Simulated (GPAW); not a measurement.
# Magnetic state of MnGaGe from several starts, part 2 of 2

A self-consistent run ends on one state, which hangs on the start. Several orders of MnGaGe are started in GPAW and their energies compared.

GPAW 26.7.0; PBE; plane waves with GPAW's PAW setups, scalar-relativistic.

So far, largest spin moment in the augmentation sphere (μB): step 2 (order 1, typed as ferro ++) 2.11; step 3 (start 2: antiferro +-) 2.51.

## Step 4: Order 3, typed as antiferro q=(0,1/2,0) +-+-

Reversing part of the moments tests the sign of the couplings between them.

The cell is doubled to 12 atoms to hold this order. Its mesh is chosen so that both cells sample the same points.

order3.py

```python
import json
import numpy as np
from ase import Atoms
from ase.parallel import paropen, parprint
from gpaw import GPAW

atoms = Atoms(['Mn', 'Mn', 'Mn', 'Mn', 'Ga', 'Ga', 'Ga', 'Ga', 'Ge', 'Ge', 'Ge', 'Ge'],
    cell=[[3.945957, 0.0, 0.0],
         [0.0, 7.891914, 0.0],
         [0.0, 0.0, 5.910882]],
    scaled_positions=[[0.0, 0.0, 0.0],
         [0.0, 0.5, 0.0],
         [0.5, 0.25, 0.0],
         [0.5, 0.75, 0.0],
         [0.0, 0.25, 0.703773],
         [0.0, 0.75, 0.703773],
         [0.5, 0.0, 0.296227],
         [0.5, 0.5, 0.296227],
         [0.0, 0.25, 0.280947],
         [0.0, 0.75, 0.280947],
         [0.5, 0.0, 0.719053],
         [0.5, 0.5, 0.719053]],
    pbc=True,
    magmoms=[3.5, -3.5, 3.5, -3.5, 0.0, 0.0, 0.0, 0.0, 0.0, 0.0, 0.0, 0.0])
atoms.calc = GPAW(mode={'name': 'pw', 'ecut': 550},
    xc='PBE',
    kpts={'size': (8, 4, 8), 'gamma': True},
    occupations={'name': 'fermi-dirac', 'width': 0.05},
    convergence={'density': 1e-05, 'energy': 1e-05},
    maxiter=200,
    symmetry={'tolerance': 1e-4},
    txt='order3.txt')
e = atoms.get_potential_energy(force_consistent=True)
res = {'free_energy': e, 'energy_sigma0': atoms.get_potential_energy(), 'fermi_energy': atoms.calc.get_fermi_level()}
res['moments'] = atoms.get_magnetic_moments().tolist()
res['total'] = atoms.get_magnetic_moment()
parprint('site moments (muB):', np.round(res['moments'], 3))
parprint(f"total moment: {res['total']:.3f} muB")
parprint(f'free energy: {e:.6f} eV')
atoms.calc.write('order3.gpw')
with paropen('results.json', 'w') as f:
    json.dump(res, f)
```

Launch:

```console
> OMP_NUM_THREADS=1 mpirun -n 4 gpaw python order3.py > order3.log
```

Output:

```text
site moments (muB): [ 2.245 -2.245  2.245 -2.245 -0.016  0.016 -0.016  0.016 -0.017  0.017
 -0.017  0.017]
total moment: -0.000 muB
free energy: -69.590318 eV

--- order3.txt ---
Input parameters:
  mode=PW(ecut=550),
  convergence={'density': 1e-05, 'energy': 1e-05},
  kpts=MonkhorstPack(size=(8, 4, 8), gamma=True),
  maxiter=200,
  occupations=Occupations(name='fermi-dirac', width=0.05),
[...]
|         40 |         7.632 |     1.000 |         7.632 |     1.000 |
[...]
|         50 |        10.325 |     0.000 |        10.325 |     0.000 |
|         51 |        11.292 |     0.000 |        11.292 |     0.000 |
|         52 |        11.542 |     0.000 |        11.542 |     0.000 |
|        ... |               |           |               |           |
|         56 |        12.902 |     0.000 |        12.897 |     0.000 |

No gap
No difference between direct/indirect transitions


[key lines of the parts left out:]
Free energy:     -69.590318
Converged in 25 steps
dipole moment: (-63.561680, -63.558642, -52.971255)  # |e|*Ang
Fermi level: 8.593
```

Spin moment in the augmentation sphere by atom:

```csv
atom,spin moment in the augmentation sphere (μB)
Mn1,2.25
Mn2,-2.25
Mn3,2.25
Mn4,-2.25
Ga5,-0.02
Ga6,0.02
Ga7,-0.02
Ga8,0.02
Ge9,-0.02
Ge10,0.02
Ge11,-0.02
Ge12,0.02
```

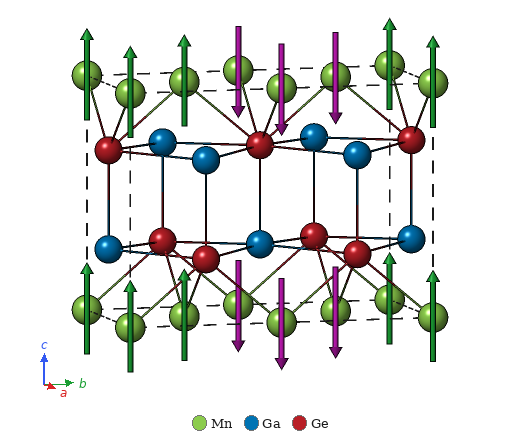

Spin moment in the augmentation sphere as arrows, the longest 2.25 μB. Up and down stand for the sign. Arrows give size and sign along the axis of quantisation, drawn up and down the page. The two directions have two colours. Some periodic images of atoms are drawn too.

Read from the output:

* magnetization: 0 μB
* final state: antiferromagnetic

It lies 62.6 meV a seeded atom over the first start, and its largest moment is 2.25 μB against 2.11 μB.

## Step 5: Order 4, typed as antiferro q=(0,0,1/2) +--+

Reversing part of the moments tests the sign of the couplings between them.

This order needs a doubled cell of 12 atoms. Its mesh is chosen so that both cells sample the same points.

order4.py

```python
import json
import numpy as np
from ase import Atoms
from ase.parallel import paropen, parprint
from gpaw import GPAW

atoms = Atoms(['Mn', 'Mn', 'Mn', 'Mn', 'Ga', 'Ga', 'Ga', 'Ga', 'Ge', 'Ge', 'Ge', 'Ge'],
    cell=[[3.945957, 0.0, 0.0],
         [0.0, 3.945957, 0.0],
         [0.0, 0.0, 11.821764]],
    scaled_positions=[[0.0, 0.0, 0.0],
         [0.0, 0.0, 0.5],
         [0.5, 0.5, 0.0],
         [0.5, 0.5, 0.5],
         [0.0, 0.5, 0.3518865],
         [0.0, 0.5, 0.8518865],
         [0.5, 0.0, 0.1481135],
         [0.5, 0.0, 0.6481135],
         [0.0, 0.5, 0.1404735],
         [0.0, 0.5, 0.6404735],
         [0.5, 0.0, 0.3595265],
         [0.5, 0.0, 0.8595265]],
    pbc=True,
    magmoms=[3.5, -3.5, -3.5, 3.5, 0.0, 0.0, 0.0, 0.0, 0.0, 0.0, 0.0, 0.0])
atoms.calc = GPAW(mode={'name': 'pw', 'ecut': 550},
    xc='PBE',
    kpts={'size': (8, 8, 4), 'gamma': True},
    occupations={'name': 'fermi-dirac', 'width': 0.05},
    convergence={'density': 1e-05, 'energy': 1e-05},
    maxiter=200,
    symmetry={'tolerance': 1e-4},
    txt='order4.txt')
e = atoms.get_potential_energy(force_consistent=True)
res = {'free_energy': e, 'energy_sigma0': atoms.get_potential_energy(), 'fermi_energy': atoms.calc.get_fermi_level()}
res['moments'] = atoms.get_magnetic_moments().tolist()
res['total'] = atoms.get_magnetic_moment()
parprint('site moments (muB):', np.round(res['moments'], 3))
parprint(f"total moment: {res['total']:.3f} muB")
parprint(f'free energy: {e:.6f} eV')
atoms.calc.write('order4.gpw')
with paropen('results.json', 'w') as f:
    json.dump(res, f)
```

Launch:

```console
> OMP_NUM_THREADS=1 mpirun -n 4 gpaw python order4.py > order4.log
```

Output:

```text
site moments (muB): [ 2.459 -2.458 -2.458  2.459  0.     0.     0.     0.    -0.    -0.
 -0.    -0.   ]
total moment: 0.002 muB
free energy: -69.217883 eV

--- order4.txt ---
Input parameters:
  mode=PW(ecut=550),
  convergence={'density': 1e-05, 'energy': 1e-05},
  kpts=MonkhorstPack(size=(8, 8, 4), gamma=True),
  maxiter=200,
  occupations=Occupations(name='fermi-dirac', width=0.05),
[...]
|         40 |         7.974 |     1.000 |         7.974 |     1.000 |
[...]
|         50 |        10.099 |     0.000 |        10.099 |     0.000 |
|         51 |        10.566 |     0.000 |        10.566 |     0.000 |
|         52 |        11.093 |     0.000 |        11.093 |     0.000 |
|        ... |               |           |               |           |
|         56 |        12.396 |     0.000 |        12.396 |     0.000 |

No gap
No difference between direct/indirect transitions


[key lines of the parts left out:]
Free energy:     -69.217883
Converged in 22 steps
dipole moment: (-63.569540, -63.569540, -52.947582)  # |e|*Ang
Fermi level: 8.564
```

This step gave:

| Property | Result |
| --- | --- |
| magnetization | 0 μB |
| final state | antiferromagnetic |
| largest moment | 2.459 μB |

It lies 156 meV a seeded atom over the first start, and its largest moment is 2.46 μB against 2.11 μB.

## Step 6: Order 5, typed as antiferro q=(1/2,1/2,0) +-+-

An opposed order shows whether the pairs that it reverses prefer unlike signs.

This order needs a doubled cell of 12 atoms. Its mesh is chosen so that both cells sample the same points.

order5.py

```python
import json
import numpy as np
from ase import Atoms
from ase.parallel import paropen, parprint
from gpaw import GPAW

atoms = Atoms(['Mn', 'Mn', 'Mn', 'Mn', 'Ga', 'Ga', 'Ga', 'Ga', 'Ge', 'Ge', 'Ge', 'Ge'],
    cell=[[7.891914, 0.0, 0.0],
         [3.945957, 3.945957, 0.0],
         [0.0, 0.0, 5.910882]],
    scaled_positions=[[0.0, 0.0, 0.0],
         [0.5, 0.0, 0.0],
         [0.0, 0.5, 0.0],
         [0.5, 0.5, 0.0],
         [0.75, 0.5, 0.703773],
         [0.25, 0.5, 0.703773],
         [0.25, 0.0, 0.296227],
         [0.75, 0.0, 0.296227],
         [0.75, 0.5, 0.280947],
         [0.25, 0.5, 0.280947],
         [0.25, 0.0, 0.719053],
         [0.75, 0.0, 0.719053]],
    pbc=True,
    magmoms=[3.5, -3.5, 3.5, -3.5, 0.0, 0.0, 0.0, 0.0, 0.0, 0.0, 0.0, 0.0])
atoms.calc = GPAW(mode={'name': 'pw', 'ecut': 550},
    xc='PBE',
    kpts={'size': (4, 8, 8), 'gamma': True},
    occupations={'name': 'fermi-dirac', 'width': 0.05},
    convergence={'density': 1e-05, 'energy': 1e-05},
    maxiter=200,
    symmetry={'tolerance': 1e-4},
    txt='order5.txt')
e = atoms.get_potential_energy(force_consistent=True)
res = {'free_energy': e, 'energy_sigma0': atoms.get_potential_energy(), 'fermi_energy': atoms.calc.get_fermi_level()}
res['moments'] = atoms.get_magnetic_moments().tolist()
res['total'] = atoms.get_magnetic_moment()
parprint('site moments (muB):', np.round(res['moments'], 3))
parprint(f"total moment: {res['total']:.3f} muB")
parprint(f'free energy: {e:.6f} eV')
atoms.calc.write('order5.gpw')
with paropen('results.json', 'w') as f:
    json.dump(res, f)
```

Launch:

```console
> OMP_NUM_THREADS=1 mpirun -n 4 gpaw python order5.py > order5.log
```

Output:

```text
site moments (muB): [ 2.055 -2.056  2.058 -2.059 -0.    -0.    -0.    -0.    -0.    -0.
 -0.    -0.   ]
total moment: -0.001 muB
free energy: -69.293854 eV

--- order5.txt ---
Input parameters:
  mode=PW(ecut=550),
  convergence={'density': 1e-05, 'energy': 1e-05},
  kpts=MonkhorstPack(size=(4, 8, 8), gamma=True),
  maxiter=200,
  occupations=Occupations(name='fermi-dirac', width=0.05),
[...]
|         40 |         7.529 |     1.000 |         7.529 |     1.000 |
[...]
|         50 |         9.821 |     0.000 |         9.821 |     0.000 |
|         51 |         9.947 |     0.000 |         9.947 |     0.000 |
|         52 |         9.952 |     0.000 |         9.951 |     0.000 |
|        ... |               |           |               |           |
|         56 |        12.168 |     0.000 |        12.167 |     0.000 |

No gap
No difference between direct/indirect transitions

[key lines of the parts left out:]
Free energy:     -69.293854
Converged in 53 steps
dipole moment: (-98.929575, -63.563692, -52.977155)  # |e|*Ang
Fermi level: 8.472
```

This step gave:

```yaml
magnetization: 0 μB
final_state: antiferromagnetic
largest_moment: 2.059 μB
```

It lies 137 meV a seeded atom over the first start, and its largest moment is 2.06 μB against 2.11 μB.

## Step 7: Run 6 (no spin polarisation)

This run holds no moments, which gives a state to set the others against.

nospin.py

```python
import json
import numpy as np
from ase import Atoms
from ase.parallel import paropen, parprint
from gpaw import GPAW

atoms = Atoms(['Mn', 'Mn', 'Ga', 'Ga', 'Ge', 'Ge'],
    cell=[[3.945957, 0.0, 0.0],
         [0.0, 3.945957, 0.0],
         [0.0, 0.0, 5.910882]],
    scaled_positions=[[0.0, 0.0, 0.0],
         [0.5, 0.5, 0.0],
         [0.0, 0.5, 0.703773],
         [0.5, 0.0, 0.296227],
         [0.0, 0.5, 0.280947],
         [0.5, 0.0, 0.719053]],
    pbc=True)
atoms.calc = GPAW(mode={'name': 'pw', 'ecut': 550},
    xc='PBE',
    kpts={'size': (8, 8, 8), 'gamma': True},
    occupations={'name': 'fermi-dirac', 'width': 0.05},
    convergence={'density': 1e-05, 'energy': 1e-05},
    maxiter=200,
    symmetry={'tolerance': 1e-4},
    txt='nospin.txt')
e = atoms.get_potential_energy(force_consistent=True)
res = {'free_energy': e, 'energy_sigma0': atoms.get_potential_energy(), 'fermi_energy': atoms.calc.get_fermi_level()}
parprint(f'free energy: {e:.6f} eV')
atoms.calc.write('nospin.gpw')
with paropen('results.json', 'w') as f:
    json.dump(res, f)
```

Launch:

```console
> OMP_NUM_THREADS=1 mpirun -n 4 gpaw python nospin.py > nospin.log
```

Output:

```text
free energy: -34.137113 eV

--- nospin.txt ---
Input parameters:
  mode=PW(ecut=550),
  convergence={'density': 1e-05, 'energy': 1e-05},
  kpts=MonkhorstPack(size=(8, 8, 8), gamma=True),
  maxiter=200,
  occupations=Occupations(name='fermi-dirac', width=0.05),
  symmetry=Symmetry(tolerance=0.0001),
  xc=XC(name='PBE')

Diagonalizing LCAO Hamiltonian
Converting LCAO to pw mode
   .---------.
  /|         |
[...]
|          0 |       -70.418 |     2.000 |
|        ... |               |           |
|         15 |         5.855 |     2.000 |
|         16 |         6.238 |     2.000 |
|         17 |         6.510 |     2.000 |
|         18 |         7.461 |     2.000 |
[...]
|         27 |        12.595 |     0.000 |
|         28 |        12.809 |     0.000 |
|         29 |        13.530 |     0.000 |
|         30 |        13.530 |     0.000 |

No gap
No difference between direct/indirect transitions

[key lines of the parts left out:]
Free energy:     -34.137113
Converged in 15 steps
dipole moment: (-31.800656, -31.800656, -26.568734)  # |e|*Ang
Fermi level: 8.415
```

This step gave:

```yaml
final_state: non-magnetic (no spin polarisation)
```

It lies 392 meV a seeded atom over the first start.

## Step 8: The states side by side

These are free energies at a smearing of 0.05 eV, so its entropy term is in the differences. They are divided by the number of seeded atoms, so that cells of unlike size compare. Wavevectors q in the names are fractions of the reciprocal vectors of the first run's cell.

Orders:

```csv
start,final state,typed order kept,energy over the lowest (meV a seeded atom),largest site moment (μB),net moment (μB a primitive cell),mesh matched
ferro ++,ferromagnetic,yes,0,2.114,4.137,yes
antiferro +-,antiferromagnetic,yes,106.7,2.507,0,yes
"antiferro q=(0,1/2,0) +-+-",antiferromagnetic,yes,62.59,2.245,0,yes
"antiferro q=(0,0,1/2) +--+",antiferromagnetic,yes,155.7,2.459,9.01e-4,yes
"antiferro q=(1/2,1/2,0) +-+-",antiferromagnetic,yes,136.7,2.059,6.47e-4,yes
no spin polarisation,non-magnetic,-,391.6,0,0,yes
```

## Step 9: Results

* lowest state found: ferromagnetic (typed ferro ++)
* largest site moment: 2.11 μB
* next state: antiferromagnetic, 62.6 meV a seeded atom higher
* energy gained by spin polarisation: 392 meV a seeded atom

**Reading.** The lowest state found is ferromagnetic, reached from the start ferro ++, with moments up to 2.11 μB. The next state costs 63 meV a seeded atom. Only 6 starts are shown; other collinear patterns, canted and longer-period orders are not.

[Logs and program files are shortened in this print: banners, set-up blocks, solver, clock and traceback lines can be left out without a mark of their own.]

[Logs are printed without paths, hosts, clocks, repeated set-up lines and the standing remarks that a program may print on its own settings, such as how far it seeks lower states.]

[Hosts, paths, dates, database ids (printed as entryN), source tags and the programs' standing remarks are cut or masked in the printed files.]

[Where a cell is said to come from a database of computed structures, the database is the Materials Project.]
